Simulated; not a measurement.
# V_O (site 2) in HfO2 (P2_1/c), charge −1

Wanted: the geometry of V_O (site 2) at charge −1 in HfO2 (P2_1/c), and the states that it brings. We take a cell of 96 host atoms with 1 O taken out.

Method: plane-wave PAW DFT, r2SCAN and PBEsol; relaxation and single points of a defect supercell at fixed charge in a uniform background.

### Step 1. The starting structure

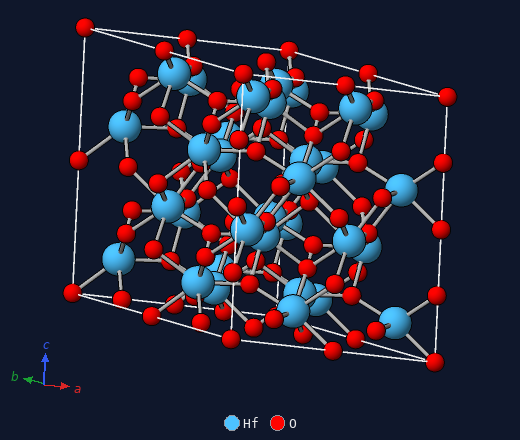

Start, viewed slightly off an axis; hafnium blue, oxygen red. Bonds to atoms that aren't drawn are left out. Some periodic images of atoms are drawn too.

The cell holds 95 atoms: 32 Hf and 63 O. Its edges and angles: a = 10.229 Å, b = 10.363 Å, c = 10.593 Å, α = 90.0°, β = 99.5°, γ = 90.0°. It derives from HfO2 (space group P2_1/c). Nearest the centre at fractional (0.724, 0.371, 0.489): Hf49 at 2.14 Å, Hf50 at 2.16 Å, Hf87 at 2.24 Å, Hf62 at 2.25 Å, O69 at 2.53 Å, O66 at 2.57 Å, O55 at 2.65 Å, O67 at 2.65 Å. The cell carries charge −1.

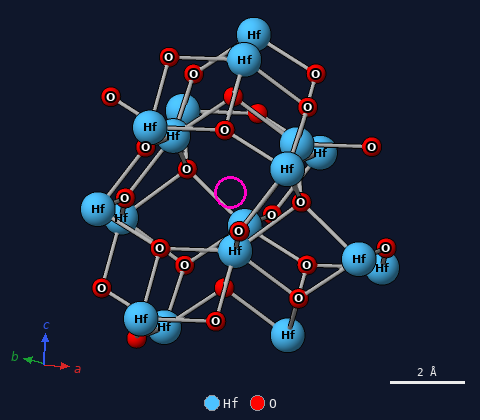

The atoms within 5 Å of the centre. A ring marks the centre wherever it is empty.

The host's dielectric constants go in as inputs: principal values (4.68, 5.06, 5.10) for the electrons alone, principal values (15.30, 19.46, 21.76) with the ions, computed on the host (DFPT, PBEsol, on the r2SCAN cell), and a cell off the functional's own equilibrium shifts the ionic part.

The cell's shortest repeat is 10.2 Å.

The run is spin-polarised, with the moment locked to 1 μB.

### Step 2. Geometry, r2SCAN

Each atom starts 0.05 Å or so off its site in a random direction. Forces are taken at one point at (¼, ¼, ¼). The cell holds 1 electron more than the neutral one, with a uniform background that keeps it neutral on the whole. The electron count is odd, so at least one spin is unpaired; this run locks the moment at 1 μB.

qm1_M1.relax/input.yaml

```yaml
crystal:
  lattice:
    - [10.22945049, 0.0, 0.00878192]
    - [0.0, 10.36262867, 0.0]
    - [-1.7504376, 0.0, 10.44767514]
  atoms:
    - { symbol: Hf, position: [0.13808867, 0.22908642, 0.35413071] }
    - { symbol: Hf, position: [0.36191133, 0.47908642, 0.39586929] }
    - { symbol: Hf, position: [0.36191133, 0.27091358, 0.14586929] }
[... 1 atom line left out ...]
    - { symbol: O, position: [0.22399849, 0.37118579, 0.48921096] }
[... 4 atom lines left out ...]
    - { symbol: O, position: [0.46502867, 0.41673768, 0.07786839] }
    - { symbol: O, position: [0.46502867, 0.33326232, 0.32786839] }
    - { symbol: O, position: [0.03497133, 0.08326232, 0.42213161] }
[... 2 atom lines left out ...]
    - { symbol: Hf, position: [0.36191133, 0.27091358, 0.64586929] }
[... 3 atom lines left out ...]
    - { symbol: O, position: [0.27600151, 0.12881421, 0.51078904] }
[... 1 atom line left out ...]
    - { symbol: O, position: [0.03497133, 0.16673768, 0.67213161] }
    - { symbol: O, position: [0.46502867, 0.41673768, 0.57786839] }
    - { symbol: O, position: [0.46502867, 0.33326232, 0.82786839] }
[... 12 atom lines left out ...]
    - { symbol: O, position: [0.03497133, 0.58326232, 0.42213161] }
[... 3 atom lines left out ...]
    - { symbol: Hf, position: [0.13808867, 0.52091358, 0.60413071] }
[... 4 atom lines left out ...]
    - { symbol: O, position: [0.03497133, 0.66673768, 0.67213161] }
[... 3 atom lines left out ...]
    - { symbol: Hf, position: [0.63808867, 0.22908642, 0.35413071] }
    - { symbol: Hf, position: [0.86191133, 0.47908642, 0.39586929] }
    - { symbol: Hf, position: [0.86191133, 0.27091358, 0.14586929] }
[... 1 atom line left out ...]
    - { symbol: O, position: [0.77600151, 0.12118579, 0.26078904] }
[... 1 atom line left out ...]
    - { symbol: O, position: [0.72399849, 0.37881421, 0.23921096] }
    - { symbol: O, position: [0.53497133, 0.16673768, 0.17213161] }
[... 1 atom line left out ...]
    - { symbol: O, position: [0.96502867, 0.33326232, 0.32786839] }
    - { symbol: O, position: [0.53497133, 0.08326232, 0.42213161] }
    - { symbol: Hf, position: [0.63808867, 0.22908642, 0.85413071] }
    - { symbol: Hf, position: [0.86191133, 0.47908642, 0.89586929] }
    - { symbol: Hf, position: [0.86191133, 0.27091358, 0.64586929] }
    - { symbol: Hf, position: [0.63808867, 0.02091358, 0.60413071] }
[... 1 atom line left out ...]
    - { symbol: O, position: [0.77600151, 0.12118579, 0.76078904] }
    - { symbol: O, position: [0.77600151, 0.12881421, 0.51078904] }
    - { symbol: O, position: [0.72399849, 0.37881421, 0.73921096] }
    - { symbol: O, position: [0.53497133, 0.16673768, 0.67213161] }
    - { symbol: O, position: [0.96502867, 0.41673768, 0.57786839] }
    - { symbol: O, position: [0.96502867, 0.33326232, 0.82786839] }
[... 1 atom line left out ...]
    - { symbol: Hf, position: [0.63808867, 0.72908642, 0.35413071] }
    - { symbol: Hf, position: [0.86191133, 0.97908642, 0.39586929] }
[... 1 atom line left out ...]
    - { symbol: Hf, position: [0.63808867, 0.52091358, 0.10413071] }
    - { symbol: O, position: [0.72399849, 0.87118579, 0.48921096] }
    - { symbol: O, position: [0.77600151, 0.62118579, 0.26078904] }
[... 2 atom lines left out ...]
    - { symbol: O, position: [0.53497133, 0.66673768, 0.17213161] }
[... 2 atom lines left out ...]
    - { symbol: O, position: [0.53497133, 0.58326232, 0.42213161] }
[... 2 atom lines left out ...]
    - { symbol: Hf, position: [0.86191133, 0.77091358, 0.64586929] }
    - { symbol: Hf, position: [0.63808867, 0.52091358, 0.60413071] }
[... 1 atom line left out ...]
    - { symbol: O, position: [0.77600151, 0.62118579, 0.76078904] }
    - { symbol: O, position: [0.77600151, 0.62881421, 0.51078904] }
[... 1 atom line left out ...]
    - { symbol: O, position: [0.53497133, 0.66673768, 0.67213161] }
[... 2 atom lines left out ...]
    - { symbol: O, position: [0.53497133, 0.58326232, 0.92213161] }
  host:
    repeats: [2, 2, 2]
    atoms:
      - { symbol: Hf, position: [0.27617734, 0.45817284, 0.70826142] }
      - { symbol: Hf, position: [0.72382266, 0.95817284, 0.79173858] }
      # ... 10 more atoms of the perfect host
total_charge: -1
basis:
  ecutwfc: 500
  xc_grid: 2
hamiltonian:
  xc: r2scan
  pseudopotentials: { kind: paw, paw: { folder: soft_1 } }
kpoints:
  mp_grid: { grid: [1, 1, 1], shift: [0.25, 0.25, 0.25] }
magnetization:
  spin_polarized: true
  initial_magnetization: 1
  spin_locking: { lock_magnetization: hard }
scf:
  occupations: { method: fixed }
  max_iter: 100
output:
  forces: true
  charged_corrections:
    epsilon: [[5.04, 0.0, 0.14], [0.0, 5.06, 0.0], [0.14, 0.0, 4.74]]
    static_epsilon: [[21.35, 0.0, 1.58], [0.0, 19.46, 0.0], [1.58, 0.0, 15.71]]
    defect_position: [0.723998, 0.371186, 0.489211]
relax:
  f_tol: 0.02
  max_steps: 80
  random_displacement: { amplitude: 0.05, seed: 2391 }
checkpoint:
  write: "../qm1_M1.relax.run"
  compress: false
  write_wavefunctions: true
  write_every: 100000
```

The run is started by

```bash
$ dft run input.yaml --threads 32 --pin off --max-ram 56524MiB --backend cuda --events-out ev --progress --plain --runs-dir out --max-vram 78GiB
```

Numbers of over 12 decimals in the logs are rounded to 6 here.

What it wrote:

```text
[... repeated set-up lines and file paths are left out, and long positions are rounded to six places ...]
Warning: This run holds its total moment fixed (magnetization.spin_locking.lock_magnetization: hard) and mixes its density by anderson or broyden (scf.mixing.algorithm, typed or taken by auto). [...]
Engine: dft, aarch64-unknown-linux-gnu
Pseudopotentials: kind: paw
Pseudopotential: Hf, paw, valence charge 26, recommended cutoff 500 eV (meta_gga), soft_1/Hf.paw
Pseudopotential: O, paw, valence charge 6, recommended cutoff 500 eV (meta_gga), soft_1/O.paw
Functional definition: r2SCAN
  parameter k0 = 0.174
  parameter k1 = 0.065
  parameter a1 = 4.9479
  exchange = r2scan_x(k0 = k0, k1 = k1, a1 = a1)
  correlation = r2scan_c
[...]
Crystal: 95 atoms, lattice volume = 1107.655 Å³
Basis set: ecut = 500 eV, 28081 PW (Γ), exchange–correlation on 150×160×160 points (8 copies of the dense FFT grid, shifted against one another)
Bands: 728, of which v1, the nominal top of the filled ones, is band 606 counted from 1 (605 counted from 0)
Symmetry: 1 space group operations
k-points: 1
Non-local potential: Hf, projectors of the file, l = 0: 3, l = 1: 2, l = 2: 2, l = 3: 3
Non-local potential: O, projectors of the file, l = 0: 2, l = 1: 2, l = 2: 1
PAW form: soft (Blöchl's): semilocal exchange-correlation on the pseudo side does not see the compensation charge
PAW frozen core: Hf, regenerated for the run's functional (the file was generated under x = pbe(κ = 0.804, μ = 0.219515), c = pbe(β = 0.066725))
PAW frozen core: O, regenerated for the run's functional (the file was generated under x = pbe(κ = 0.804, μ = 0.219515), c = pbe(β = 0.066725))
PAW one-centre angular grid: Hf, 974 points (default); XC on 224 Gauss nodes
PAW one-centre angular grid: O, 302 points (default); XC on 160 Gauss nodes
Initial density: superposition of atomic densities (chi_scale 0.1, normalization cell, long waves kept (reshape's long-wave potential 0.32 eV rms))
Starting moments: Σ|m| = 1 μB on 95 of 95 sites
Initial wavefunctions: pseudopotential atomic-orbital guess
[...]
Functional: x = r2scan, c = r2scan; τ floored in thin density (d = 2e-4 eV/Å³)
SCF iter   1: F=—  HF=-539485.901052 eV  |F-HF|=—  |Δ(HF+E_count)|=         —  Δρ=4.33e-2 (↑4.30e-2 ↓4.33e-2)  dr2=7.42e1  dr2_τ=1.26e0  dr2_m=6.29e-2  M=1.000 μB ∫|m|=1.074 μB  β_m=1.20  ethr=3.10e-3  ⟨swp⟩=5.0  Hψ=3912  notcnv=0  defer=236
preconditioner: auto → Resta (q_TF=auto, 2.769 Å⁻¹)  ε∞=4.6  [insulator: Δε(μ)=0.340 eV  Ē_g=19.944 eV  n_scr=410 (ndim 8)  ℏωp=37.8 eV  f_vac=0.007  ε∞_Penn≈4.6]
spin=Collinear: Resta preconditioning applied to the charge; magnetization (m = ρ↑ − ρ↓) channel mixes plain (no charge-response kernel on spin).
SCF iter   2: F=—  HF=-539479.410682 eV  |F-HF|=—  |Δ(HF+E_count)|=    6.49e0  Δρ=2.98e-2 (↑2.95e-2 ↓2.98e-2)  dr2=3.53e1  dr2_τ=4.31e-1  dr2_m=3.49e-3  M=1.000 μB ∫|m|=1.215 μB  β_m=1.20  ethr=3.10e-3  ⟨swp⟩=2.0  Hψ=2614  notcnv=0  defer=235  κ⁻¹=1.0e0(r=1)
[...]
SCF iter  16: F=-539477.016276 eV  HF=-539477.016274 eV  |F-HF|=2.47e-6  |Δ(HF+E_count)|=   7.75e-6  Δρ=6.67e-6 (↑6.67e-6 ↓6.54e-6)  dr2=1.54e-6  dr2_τ=2.71e-8  dr2_m=2.39e-8  M=1.000 μB ∫|m|=1.143 μB  ethr=7.27e-10  ⟨swp⟩=3.5  Hψ=3983  notcnv=0
SCF 1 converged in 16 iterations: F = -539477.016276 eV  dr2 = 1.54e-6
  greatest PAW one-centre occupation: 0.999 electrons in one spin orbital (limit 2), on the Hf atom at site 2 (counted from 0), in its partial waves of l = 3
relax step   1: F+E_penalty+E_count = -539477.01627611 eV  Δ(F+E_penalty+E_count) = +0.000e0 eV  max|allowed force component| = 1.960e0 eV/Å  Δτ_max = 0.0000 Å  (16 SCF iters, dr2 threshold 1.00e-5 eV, accepted)
[... the SCF cycles and remarks between the steps are left out from here to the last step ...]
relax step   2: F+E_penalty+E_count = -539478.63105146 eV  Δ(F+E_penalty+E_count) = -1.615e0 eV  max|allowed force component| = 1.032e0 eV/Å  Δτ_max = 0.1400 Å  (9 SCF iters, dr2 threshold 1.00e-4 eV, accepted)
relax step   3: F+E_penalty+E_count = -539479.11947208 eV  Δ(F+E_penalty+E_count) = -4.884e-1 eV  max|allowed force component| = 1.339e0 eV/Å  Δτ_max = 0.1441 Å  (9 SCF iters, dr2 threshold 6.65e-5 eV, accepted)
relax step   4: F+E_penalty+E_count = -539479.40874781 eV  Δ(F+E_penalty+E_count) = -2.893e-1 eV  max|allowed force component| = 3.078e-1 eV/Å  Δτ_max = 0.1048 Å  (7 SCF iters, dr2 threshold 1.00e-4 eV, accepted)
relax step   5: F+E_penalty+E_count = -539479.42927099 eV  Δ(F+E_penalty+E_count) = -2.052e-2 eV  max|allowed force component| = 3.162e-1 eV/Å  Δτ_max = 0.0407 Å  (9 SCF iters, dr2 threshold 5.92e-6 eV, accepted)
relax step   6: F+E_penalty+E_count = -539479.44046996 eV  Δ(F+E_penalty+E_count) = -1.120e-2 eV  max|allowed force component| = 2.126e-1 eV/Å  Δτ_max = 0.0468 Å  (8 SCF iters, dr2 threshold 6.25e-6 eV, accepted)
relax step   7: F+E_penalty+E_count = -539479.45045696 eV  Δ(F+E_penalty+E_count) = -9.987e-3 eV  max|allowed force component| = 5.593e-2 eV/Å  Δτ_max = 0.0275 Å  (7 SCF iters, dr2 threshold 2.04e-5 eV, accepted)
relax step   8: F+E_penalty+E_count = -539479.45068556 eV  Δ(F+E_penalty+E_count) = -2.286e-4 eV  max|allowed force component| = 6.208e-2 eV/Å  Δτ_max = 0.0333 Å  (10 SCF iters, accepted)
relax step   9: F+E_penalty+E_count = -539479.45036990 eV  Δ(F+E_penalty+E_count) = +3.157e-4 eV  max|allowed force component| = 7.485e-2 eV/Å  Δτ_max = 0.0258 Å  (10 SCF iters, rejected (line search))
[...]
relax step  10: F+E_penalty+E_count = -539479.45229389 eV  Δ(F+E_penalty+E_count) = -1.608e-3 eV  max|allowed force component| = 9.156e-3 eV/Å  Δτ_max = 0.0125 Å  (9 SCF iters, accepted)
[...]
SCF converged after 2 iterations
[...]
- { symbol: Hf, position: [0.362490, 0.979891, 0.896240] }
    - { symbol: Hf, position: [0.361844, 0.770798, 0.645802] }
    - { symbol: Hf, position: [0.136745, 0.521946, 0.602966] }
    - { symbol: O, position: [0.224655, 0.871424, 0.989055] }
    - { symbol: O, position: [0.276058, 0.621573, 0.761137] }
    - { symbol: O, position: [0.277708, 0.628979, 0.511529] }
    - { symbol: O, position: [0.224276, 0.879429, 0.739435] }
    - { symbol: O, position: [0.035405, 0.668321, 0.672588] }
    - { symbol: O, position: [0.464245, 0.916660, 0.577975] }
    - { symbol: O, position: [0.465257, 0.833682, 0.828705] }
    - { symbol: O, position: [0.035622, 0.583743, 0.921993] }
    - { symbol: Hf, position: [0.645683, 0.233802, 0.359402] }
    - { symbol: Hf, position: [0.857284, 0.471131, 0.400336] }
    - { symbol: Hf, position: [0.863611, 0.271687, 0.146768] }
    - { symbol: Hf, position: [0.638943, 0.022550, 0.105761] }
    - { symbol: O, position: [0.779837, 0.121874, 0.261487] }
    - { symbol: O, position: [0.776817, 0.129104, 0.011089] }
    - { symbol: O, position: [0.723018, 0.378988, 0.240271] }
    - { symbol: O, position: [0.538340, 0.168518, 0.172609] }
    - { symbol: O, position: [0.966015, 0.416582, 0.075726] }
    - { symbol: O, position: [0.971043, 0.336517, 0.322773] }
    - { symbol: O, position: [0.535595, 0.083723, 0.423023] }
    - { symbol: Hf, position: [0.638946, 0.228816, 0.853840] }
    - { symbol: Hf, position: [0.863333, 0.478147, 0.894285] }
    - { symbol: Hf, position: [0.860287, 0.270590, 0.639370] }
    - { symbol: Hf, position: [0.636704, 0.021598, 0.604643] }
    - { symbol: O, position: [0.724872, 0.371746, 0.988423] }
    - { symbol: O, position: [0.775067, 0.120336, 0.761162] }
    - { symbol: O, position: [0.773489, 0.125629, 0.512244] }
    - { symbol: O, position: [0.723748, 0.377266, 0.734678] }
    - { symbol: O, position: [0.532985, 0.165535, 0.674170] }
    - { symbol: O, position: [0.962947, 0.420322, 0.581242] }
    - { symbol: O, position: [0.965697, 0.333966, 0.826987] }
    - { symbol: O, position: [0.535731, 0.083785, 0.922912] }
    - { symbol: Hf, position: [0.639101, 0.727592, 0.354598] }
    - { symbol: Hf, position: [0.861773, 0.979233, 0.395885] }
    - { symbol: Hf, position: [0.861727, 0.770268, 0.146523] }
    - { symbol: Hf, position: [0.639459, 0.521913, 0.104724] }
    - { symbol: O, position: [0.724276, 0.869957, 0.489376] }
    - { symbol: O, position: [0.774593, 0.620977, 0.260151] }
    - { symbol: O, position: [0.776792, 0.629023, 0.010508] }
    - { symbol: O, position: [0.724121, 0.879529, 0.239585] }
    - { symbol: O, position: [0.534296, 0.666716, 0.171918] }
    - { symbol: O, position: [0.965497, 0.916497, 0.078043] }
    - { symbol: O, position: [0.964813, 0.833175, 0.328172] }
    - { symbol: O, position: [0.534085, 0.584015, 0.422317] }
    - { symbol: Hf, position: [0.638450, 0.729288, 0.854064] }
    - { symbol: Hf, position: [0.861783, 0.979136, 0.896000] }
    - { symbol: Hf, position: [0.861303, 0.770889, 0.645435] }
    - { symbol: Hf, position: [0.638664, 0.519844, 0.604090] }
    - { symbol: O, position: [0.724186, 0.871245, 0.989595] }
    - { symbol: O, position: [0.776403, 0.620767, 0.761105] }
    - { symbol: O, position: [0.775823, 0.628478, 0.511522] }
    - { symbol: O, position: [0.724204, 0.878216, 0.739403] }
    - { symbol: O, position: [0.535587, 0.668829, 0.671901] }
    - { symbol: O, position: [0.964988, 0.917332, 0.578173] }
    - { symbol: O, position: [0.965092, 0.833418, 0.828112] }
    - { symbol: O, position: [0.535339, 0.583756, 0.922156] }
```

Elapsed: 22 s, on 1 × NVIDIA GB200 with 32 threads of Arm Neoverse V2, shared host; peak memory 4.2 GiB.

Step by step:

| step | energy less that of the first step (eV) | largest force component (eV/Å) |
| --- | --- | --- |
| 1 | 0.0000 | 1.9603 |
| 2 | -1.6148 | 1.0319 |
| 3 | -2.1032 | 1.3393 |
| 4 | -2.3925 | 0.3078 |
| 5 | -2.4130 | 0.3162 |
| 6 | -2.4242 | 0.2126 |
| 7 | -2.4342 | 0.0559 |
| 8 | -2.4344 | 0.0621 |
| 9 | -2.4341 | 0.0748 |
| 10 | -2.4360 | 0.0092 |

Relaxation step 9 was tried and not accepted.

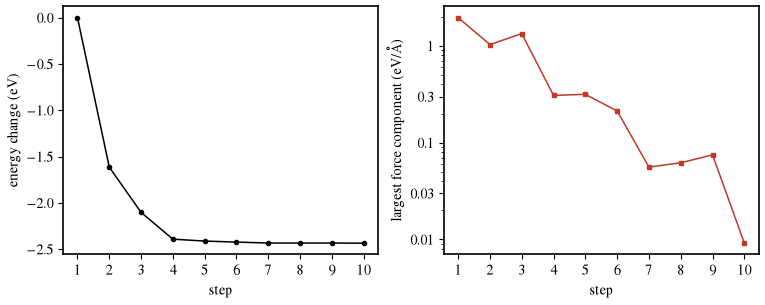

Energy and largest force along the relaxation.

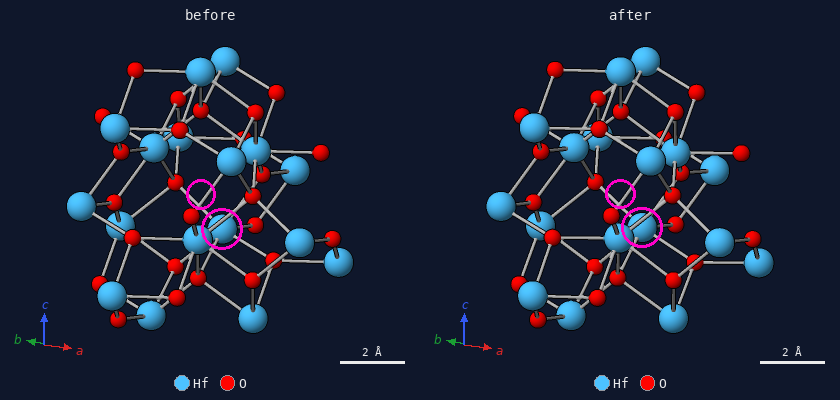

Before and after: the atoms that start within 5 Å of the centre. Hf50, which moves most, is ringed if it is among them. A ring with no atom in it marks the empty centre.

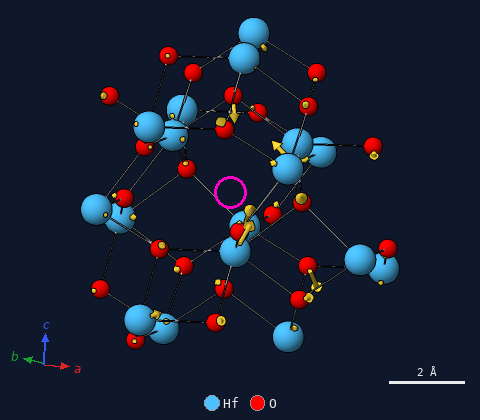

Displacements in the relaxation from the typed sites near the centre, exaggerated, the mean shift taken out; the longest in the cell stands for 0.11 Å. A ring marks the centre wherever it is empty.

The atoms that moved most (Å, from the sites as typed, ahead of the random displacement, the mean shift of all atoms taken out):

| atom | dx | dy | dz | length |
| --- | --- | --- | --- | --- |
| Hf50 | -0.060 | -0.084 | 0.046 | 0.113 |
| Hf49 | 0.064 | 0.047 | 0.055 | 0.097 |
| O58 | 0.066 | 0.032 | -0.054 | 0.091 |
| Hf62 | -0.010 | -0.005 | -0.068 | 0.069 |
| O69 | -0.031 | 0.036 | 0.035 | 0.059 |
| O67 | 0.001 | -0.018 | -0.048 | 0.051 |
| O66 | -0.033 | -0.035 | 0.015 | 0.050 |
| O68 | -0.028 | -0.014 | 0.021 | 0.038 |

The largest force component ends at 0.0092 eV/Å, within the tolerance of 0.02 eV/Å. The energy fell by 2.44 eV, counted from the randomly displaced start.

Neighbours of the ideal centre at the end:

| atom | distance (Å) |
| --- | --- |
| Hf49 | 2.049 |
| Hf50 | 2.059 |
| Hf62 | 2.198 |
| Hf87 | 2.228 |
| O69 | 2.530 |
| O66 | 2.598 |
| O67 | 2.602 |
| O55 | 2.637 |

(Continued in part 2 of 2.)

[Logs are printed without paths, hosts, clocks, repeated set-up lines and the standing remarks that a program may print on its own settings, such as how far it seeks lower states.]

[Hosts, paths, dates, database ids (printed as entryN), source tags and the programs' standing remarks are cut or masked in the printed files.]

[A defect's name tells the site on which it was built; relaxed atoms can leave that site.]

[For some hosts the program warned that the k-mesh of the response run may be too coarse for force constants and the static dielectric constant; such warnings are not shown here.]
